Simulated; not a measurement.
# AlN (F-43m): B_i (void), q = +2, part 2 of 2

How does the lattice of AlN (F-43m) respond to B_i (void) at charge +2, and which states lie at the filling edge? The model is a cell of 54 host atoms with 1 B put in.

Plane-wave PAW DFT, r2SCAN; relaxation and single points of a defect supercell at fixed charge in a uniform background.

So far: The structure; Geometry, r2SCAN.

### Step 2. Geometry, r2SCAN (continued)

Level of this step: plane-wave PAW DFT, r2SCAN; relaxation of all atoms of a defect supercell at fixed charge in a uniform background; PAW set soft_1.

Step by step:

```
step  energy less that of the first step (eV)  largest force component (eV/Å)
   1                                   0.0000                          4.7553
   2                                  -3.0390                          2.1760
   3                                  -4.5179                          1.2825
   4                                  -4.8684                          0.9944
   5                                  -5.0687                          0.5892
   6                                  -5.2163                          0.5279
   7                                  -5.1791                          0.9271
   8                                  -5.2710                          0.5932
   9                                  -5.3153                          0.1127
  10                                  -5.3169                          0.0731
  11                                  -5.3186                          0.0129
```

Relaxation step 7 was tried and not accepted.

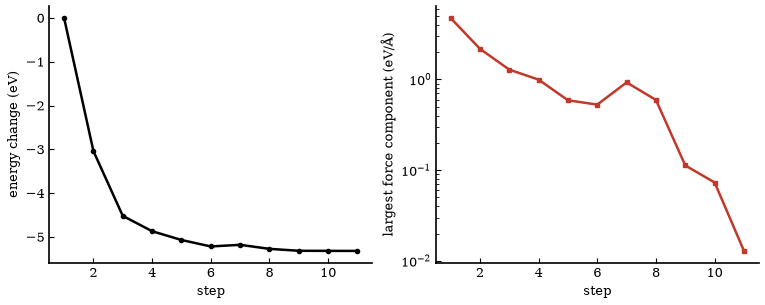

Energy and largest force along the relaxation.

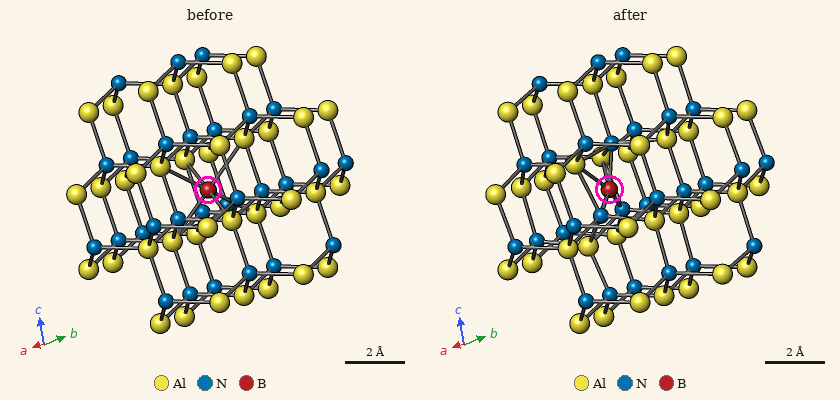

Before and after: the atoms that start within 5 Å of the centre. B55, which moves most, is ringed if it is among them.

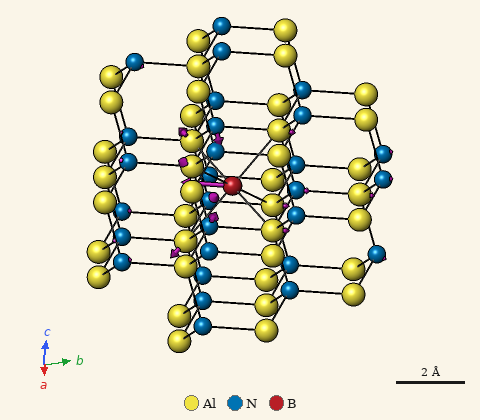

Displacements in the relaxation from the typed sites near the centre, exaggerated, the mean shift taken out; the longest in the cell stands for 0.65 Å.

The atoms that moved most (Å, from the sites as typed, ahead of the random displacement, the mean shift of all atoms taken out):

```
atom      dx      dy      dz  length
 B55  -0.369   0.381  -0.369   0.646
 N18   0.135   0.142   0.135   0.238
 N14  -0.135  -0.124   0.123   0.221
 N36   0.123  -0.124  -0.135   0.221
Al31  -0.005   0.215  -0.005   0.215
Al35  -0.209  -0.001  -0.009   0.209
Al13  -0.009  -0.001  -0.208   0.209
 Al5   0.067  -0.059   0.067   0.111
```

The largest force component ends at 0.0129 eV/Å, within the tolerance of 0.02 eV/Å. The energy fell by 5.32 eV, counted from the randomly displaced start.

Neighbours of B55 at the end:

```
atom  distance (Å)
 N36         1.569
 N14         1.570
 N18         1.570
Al31         2.083
Al13         2.091
Al35         2.091
  N6         2.637
 Al1         2.683
Al23         2.683
 Al5         2.696
```

### Step 3. Levels and charges at this geometry

Defect states can disperse in a cell of this size, so the energy is taken again at a 2×2×2 shifted mesh, on the relaxed structure. This run also reports how far each state near the gap is spread, and the spin density at the nuclei.

The sampling is now a 2×2×2 shifted mesh.

File qp2_M1.point/input.yaml:

```yaml
crystal:
  checkpoint: "../qp2_M1.relax.run"
  host: checkpoint
total_charge: 2
basis:
  ecutwfc: 500
  xc_grid: 2
hamiltonian:
  xc: r2scan
  pseudopotentials: { kind: paw, paw: { folder: soft_1 } }
kpoints:
  mp_grid: { grid: [2, 2, 2], shift: [0.5, 0.5, 0.5] }
magnetization:
  spin_polarized: true
  initial_magnetization: 1
  spin_locking: { lock_magnetization: hard }
scf:
  occupations: { method: fermi_dirac, width: 0.01 }
  max_iter: 60
output:
  forces: true
  eigenvalues: true
  charged_corrections:
    epsilon: 4.64
    static_epsilon: 8.51
    defect_position: [0.166667, 0.833333, 0.833333]
  eigenstates: { localisation: true }
  populations: true
  efg: {}
  band_densities: [{ bands: [v1, v1] }, { bands: [c1, c1] }]
  write_density: true
  write_potential: true
  volumetric_format: npy
checkpoint:
  read: "../qp2_M1.relax.run"
  write: "../qp2_M1.point.run"
  compress: false
  write_wavefunctions: false
  write_every: 100000
```

Launch:

```
$ dft run input.yaml --threads 4 --pin off --max-ram 7536MiB --backend cpu --events-out ev --progress --plain --runs-dir out
```

Numbers of over 12 decimals in the logs are rounded to 6 here.

Log:

```text
[...]
crystal.checkpoint: the structure is that of <dir>, a `relax` run, at its step 11: its result, under r2scan at a charge of 2 e; 55 atoms read, 0 with a starting moment; crystal.structure_sha256 for this input is
[...]
Crystal: 55 atoms, lattice volume = 563.102 Å³
Basis set: ecut = 500 eV, 14331 PW (Γ), exchange–correlation on 144×144×144 points (8 copies of the dense FFT grid, shifted against one another)
Bands: 164, of which v1, the nominal top of the filled ones, is band 109 counted from 1 (108 counted from 0)
Symmetry: 1 space group operations
[...]
k-points: 4 of 8 (time reversal used)
[...]
Stability of the state it starts from, as read at its close in the collinear treatment: not read, because the mixer in use, unlike msr1, does not test its closes by its own steps (another_mixer); its run was given moments
Starting moments: Σ|m| = 1 μB on 55 of 55 sites; this step starts from the density that it was given
[...]
SCF iter  10: F=-25237.778668 eV  HF=-25237.778668 eV  |F-HF|=1.95e-9  |Δ(HF+E_count)|=   5.60e-9  Δρ=8.13e-7 (↑7.90e-7 ↓8.13e-7)  dr2=8.83e-9  dr2_τ=1.17e-10  dr2_m=1.79e-10  M=1.000 μB ∫|m|=1.103 μB  ethr=1.71e-11  ⟨swp⟩=6.5  Hψ=5674  notcnv=0
SCF 1 converged in 10 iterations: F = -25237.778668 eV  dr2 = 8.83e-9
[...]
this state was not tested for a lower state beside it, because the mixer in use, unlike msr1, does not test its closes by its own steps (another_mixer; see scf.mixing.algorithm and scf.lower_state_search)
SCF converged after 10 iterations
Magnetization: 1.0000 μB (109.0000 up, 108.0000 down)
Absolute magnetization: 1.1065 μB (∫|ρ↑−ρ↓|, with the PAW one-centre terms)
[...]
Per-site moments (μB) at R_I (Å): [(0.00465418, 0.766348), (0.00312542, 0.768564), (7.447615374902285e-5, 0.776401), [... 52 left out ...]
Free energy (F): -25237.778668 eV
[...]
Internal energy: -25237.778668 eV  (E = F + TS)
E sigma→0 (E₀):  -25237.778668 eV
Fermi energy:    10.392796 (↑ 10.547724, ↓ 8.889141) eV
[...]
--- Forces (eV/Å), atoms counted from 1 ---
  atom   1  Al     0.07659184     0.04989619     0.01489886
  atom   2  N     -0.05168408    -0.03578186    -0.04039169
  [... 2 atoms left out ...]
  atom   5  Al     0.01689289     0.00774394     0.01579731
  atom   6  N     -0.05747039    -0.01211869    -0.05636203
  [... 6 atoms left out ...]
  atom  13  Al     0.06222358     0.00483570    -0.07226113
  atom  14  N      0.09038053     0.08847036     0.00745929
  [... 3 atoms left out ...]
  atom  18  N     -0.13129466    -0.13255140    -0.12711617
  [... 4 atoms left out ...]
  atom  23  Al     0.01629565     0.04969518     0.07369298
  [... 7 atoms left out ...]
  atom  31  Al     0.05273018     0.11412020     0.05165203
  [... 4 atoms left out ...]
  atom  36  N      0.00519902     0.08914974     0.09171397
  [... 18 atoms left out ...]
  atom  55  B      0.01926529    -0.14073980     0.02067580
  max |Σ_I F_I| component: 2.37e-2 eV/Å
--- PAW observables at the nuclei: V_zz in 10²¹ V/m², potentials from the cell's mean, atoms counted from 1 ---
  atom   1  Al V_zz =    +2.196933   η = 0.3285   by run symmetry: allowed
            electrostatic potential = -1231.073384 V   contact ρ = 10108.272538 e/Å³   contact ρ_s (e/Å³): all electrons +0.234031, valence +0.228724
  [... 6 lines on atoms farther from the defect left out ...]
  atom   5  Al V_zz =    +2.154265   η = 0.4118   by run symmetry: allowed
[...]
atom   6  N  V_zz =    +0.223763   η = 0.1143   by run symmetry: allowed
[...]
atom  13  Al V_zz =    +4.370558   η = 0.9748   by run symmetry: allowed
[...]
atom  14  N  V_zz =    +3.981736   η = 0.0426   by run symmetry: allowed
[...]
atom  18  N  V_zz =    +4.026855   η = 0.0185   by run symmetry: allowed
[...]
atom  23  Al V_zz =    +2.196509   η = 0.3330   by run symmetry: allowed
[...]
atom  31  Al V_zz =    +4.390622   η = 0.9769   by run symmetry: allowed
[...]
atom  36  N  V_zz =    +3.982077   η = 0.0422   by run symmetry: allowed
[...]
atom  55  B  V_zz =    -0.946196   η = 0.0049   by run symmetry: allowed
[...]
--- Charged-cell corrections in eV (Makov–Payne, q = +2.000 e, ε = 4.640 of the electrons, 8.510 with the ions) ---
[...]
E_corr1          = +2.170906  (monopole, q²α_M/2εL)
  F Makov-Payne    = n/a  (the rows are of the electrons' constant alone; dft place-levels tells what screens the charge)
[...]
--- Band table (eV; the first three rows and the last of 8) ---
[...]
[... further k-points left out ...]
--- Löwdin populations: 55 sites ---
  site symbol       q [e]    m [muB]
     0     Al      1.8540     0.0204
     1      N      6.0360     0.0038
  [... 2 atoms left out ...]
     4     Al      1.8549     0.0211
     5      N      6.0356     0.0069
  [... 6 atoms left out ...]
    12     Al      1.7895     0.0131
    13      N      5.8101     0.0388
  [... 3 atoms left out ...]
    17      N      5.8121     0.0374
  [... 4 atoms left out ...]
    22     Al      1.8540     0.0204
  [... 7 atoms left out ...]
    30     Al      1.7900     0.0137
  [... 4 atoms left out ...]
    35      N      5.8100     0.0388
  [... 18 atoms left out ...]
    54      B      3.0331     0.5418
  spilling = 0.007985 (of n_electrons = 217.000000)
--- Band densities, each state counted as filled ---
  window                                       electrons  max residual (eV)  cut levels
  bands: [v1, v1]                    1.000000 + 1.000000             4.2e-4           0
  bands: [c1, c1]                    1.000000 + 1.000000             4.0e-4           0
```

The job ended after 2 min (4 threads of Arm Neoverse V1, shared host; peak memory 3 GiB; 7.8 min of CPU time).

Under r2SCAN at a 2×2×2 shifted mesh the largest force component on this structure is 0.14 eV/Å, so it isn't at rest in these settings.

From eigenstates.tsv, first k-point; energies on the run's zero. The participation number counts the atoms that a state is spread over, of 55; bands count from 0.

```
spin  band  energy (eV)  occupation  participation  largest share on  share
down   102        6.473        1.00           28.6               N12   0.06
down   103        6.515        1.00           25.6               N46   0.07
down   104        6.544        1.00           27.0               N46   0.08
down   105        6.582        1.00           28.5               N46   0.06
down   106        6.796        1.00           21.7               N40   0.11
down   107        6.838        1.00           23.3               N40   0.08
down   108       11.261        0.00           11.6               B55   0.26
down   109       11.784        0.00           46.7              Al31   0.04
down   110       11.800        0.00           33.6              Al15   0.07
down   111       11.884        0.00           44.5              Al17   0.05
down   112       12.253        0.00           46.7               B55   0.06
  up   103        6.509        1.00           25.5               N46   0.07
  up   104        6.534        1.00           25.6               N46   0.09
  up   105        6.576        1.00           28.2               N46   0.06
  up   106        6.788        1.00           20.7               N40   0.12
  up   107        6.833        1.00           23.0               N40   0.08
  up   108        9.691        1.00            6.3               B55   0.36
  up   109       11.665        0.00           30.0              Al53   0.08
  up   110       11.744        0.00           46.4              Al31   0.04
  up   111       11.826        0.00           44.3              Al17   0.05
  up   112       12.118        0.00           48.4              Al11   0.04
  up   113       12.544        0.00           41.2              Al31   0.07
```

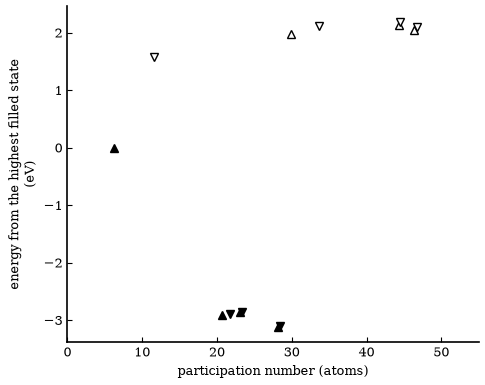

States next to the filling edge at the first k-point: energy against spread. Filled marks are occupied, open marks empty; triangles up and down are the spins.

Under r2SCAN at the first k-point of a 2×2×2 shifted mesh, the highest filled state is spin up, spread over 6 of 55 atoms, and the lowest empty one, 1.57 eV above it, is spin down, spread over 12 of 55 atoms.

Löwdin populations of the atoms near the centre, and their excess over far atoms of the same element, which can also hold differences between inequivalent host sites (the log counts sites from 0):

```
atom  distance from the centre (Å)  electrons  excess
 B55                          0.66      3.033       -
 N18                          1.66      5.812  -0.214
 N14                          1.67      5.810  -0.216
 N36                          1.68      5.810  -0.216
  N6                          1.98      6.036   0.009
 Al1                          2.23      1.854  -0.010
Al23                          2.24      1.854  -0.010
 Al5                          2.24      1.855  -0.010
```

The largest moments in the atoms' spheres: B55 0.17, N36 0.03, N14 0.03, N18 0.03, N30 0.01, N8 0.01 μB.

Contact couplings A = (2/3) μ0 ge μB gN μN ρs / (2S h), for each element's most abundant magnetic isotope:

```
atom  isotope  distance from the centre (Å)  contact spin density (e/Å³)  A (MHz)
 B55      11B                          0.66                        0.458     97.4
 Al5     27Al                          2.24                        0.253     43.7
Al23     27Al                          2.24                        0.234     40.5
 Al1     27Al                          2.23                        0.234     40.4
Al11     27Al                          3.86                       0.0610     10.5
 N36      14N                          1.68                        0.205      9.8
 N14      14N                          1.67                        0.204      9.8
 N18      14N                          1.66                        0.194      9.3
Al31     27Al                          2.40                      -0.0332     -5.7
Al13     27Al                          2.40                      -0.0291     -5.0
```

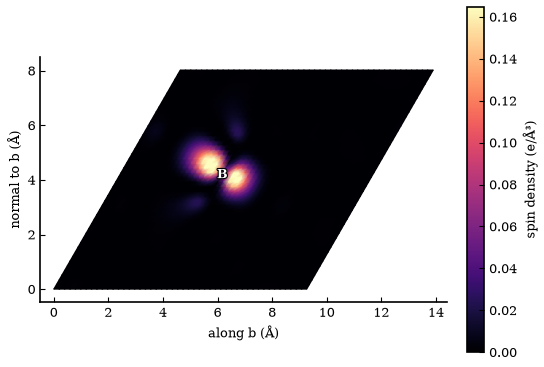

Spin density in the bc plane at fractional x = 0.167, through the centre, with atoms of B within 0.45 Å of it.

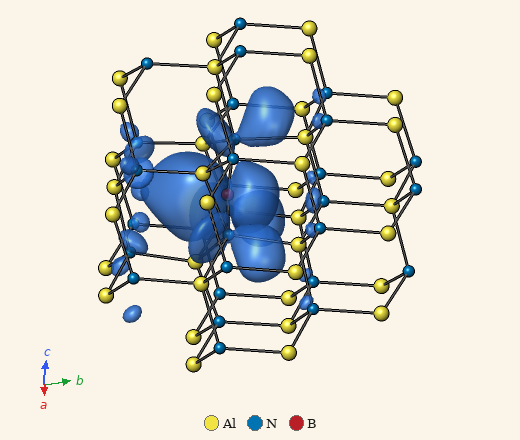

Surface of spin density = 0.008 e/Å³, which holds about 70 % of the integral of its size. Atoms within 5.5 Å of the centre are drawn.

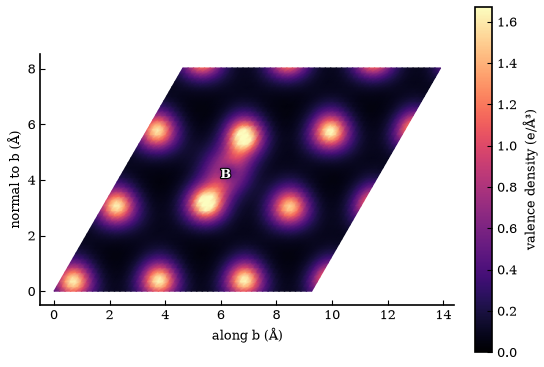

Valence density in the bc plane at fractional x = 0.167, through the centre, with atoms of B within 0.45 Å of it. It is the smooth field of the valence electrons, not physical close to the nuclei.

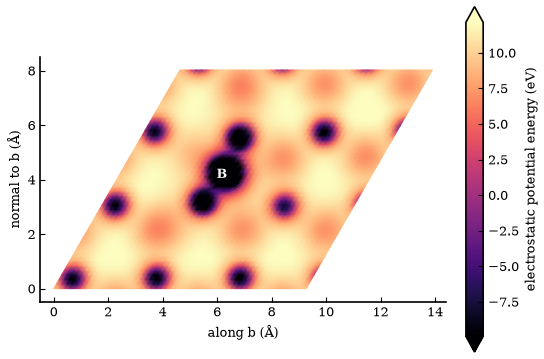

Electrostatic potential energy in the bc plane at fractional x = 0.167, through the centre, with atoms of B within 0.45 Å of it. With pseudopotentials it is smooth inside the atoms' cores, unlike the true potential.

From the caveats of place-levels on the r2SCAN run of this state at a 2×2×2 shifted mesh, each cut to its opening words:

- charge +2 (1 μB): it parts from the run at its places by a charge that spreads by about 2.2 Å along one vector (1.3 Å or more is wide), by its potential at epsilon 4.64, taken [...]
- charge +2 (1 μB): its alignment with the host at atomic sites is doubtful: the mean over the far sites moves by -0.2716 eV from their farther parts to their nearer, more than [...]
- charge +2 (1 μB): flagged: stability check not made

### Step 4. What came out

```
charge                                                                 : +2
total moment                                                           : 1.00 μB, locked in the input
energy gained in the first finished relaxation of this state as set up : 5.32 eV, from the start as set up
largest displacement from the places given at the start                : 0.65 Å
neighbours of B55                                                      : N 1.57, N 1.57, N 1.57, Al 2.08, Al 2.09, Al 2.09 Å
correction by place-levels, image charge and alignment (r2SCAN)        : 1.44 eV
highest filled state at the first k-point                              : spin up, spread over 6 of 55 atoms
lowest empty state at the first k-point                                : 1.57 eV above it, spin down, spread over 12 of 55 atoms
largest contact hyperfine coupling                                     : 97 MHz (11B, B55)
```

In words: At charge +2 the cell relaxes by 5.32 eV from its start (a figure that depends in part on that start) in its first finished relaxation; after the last one (r2SCAN) atoms stand up to 0.65 Å from the places given at the start; at the first k-point the highest filled state is spread over 6 of 55 atoms and the lowest empty one lies 1.57 eV above it. place-levels (r2SCAN) holds charge +2 at 1 μB, and puts (+2/+1) at 2.78 eV above the valence top, with a gap of 3.92 eV. The energy fell by 5.319 eV from the randomly displaced start; against the sites as typed, B55 ends farthest off, by 0.65 Å, once the mean shift is taken out. B55 ends 0.66 Å from where it was put, so the defect's name tells the start alone. Against a neutral run at the same places, place-levels reads the difference in charge as wide (2.24 Å where it is widest against the cell, wide from 1.31 Å); the carrier so read can be that of either run. Keep in mind: r2SCAN makes the gap too small and tends to spread out bound carriers; force components of up to 0.14 eV/Å remain in a run at the final settings.

[Logs are printed without paths, hosts, clocks, repeated set-up lines and the standing remarks that a program may print on its own settings, such as how far it seeks lower states.]

[Hosts, paths, dates, database ids (printed as entryN), source tags and the programs' standing remarks are cut or masked in the printed files.]

[A defect's name tells the site on which it was built; relaxed atoms can leave that site.]

[For some hosts the program warned that the k-mesh of the response run may be too coarse for force constants and the static dielectric constant; such warnings are not shown here.]
